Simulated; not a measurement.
# La: a phonon dispersion with imaginary modes

Lanthanum (La) in the hexagonal space group P6₃/mmc; a = 3.791 Å and c = 6.094 Å. The plot shows phonons computed with PBE by linear response on a 3 × 3 × 2 mesh of wavevectors (a plane-wave cutoff of 1497 eV and 12 × 12 × 6 k-points).

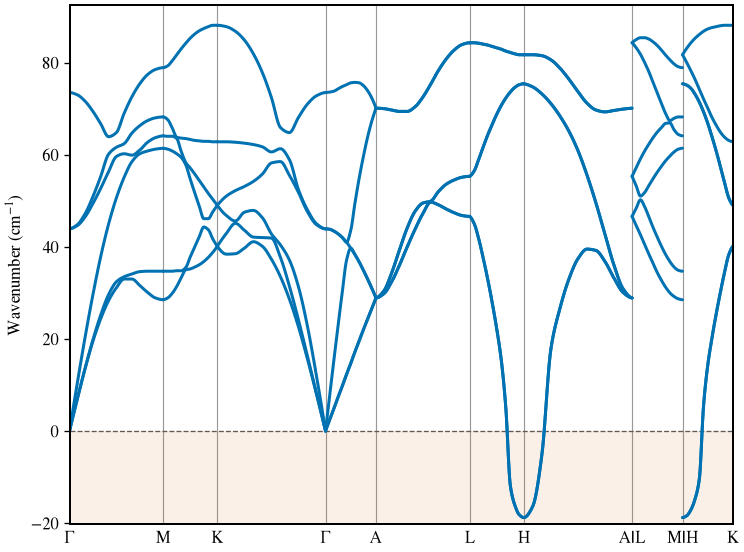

What lies below zero in the plot are imaginary frequencies. Two branches dip below zero; the softest mode has 18.8i cm⁻¹, at H. A static lattice of this kind isn't a minimum of the energy with PBE: displacing the atoms along the softest mode lowers it. So small an imaginary frequency can change sign with the volume or the settings.

Whether La takes this structure at room conditions isn't tested here.

The underlying crystal structure is not the ambient form of La, or its cell was measured under non-ambient conditions.

The run (DFPT phonons, PBE, La, 2 atoms, k-mesh 12×12×6, cutoff 1496.6 eV, q-mesh 3×3×2) took 3.9 min on 8 threads of Intel Xeon at 2.70GHz, shared host.
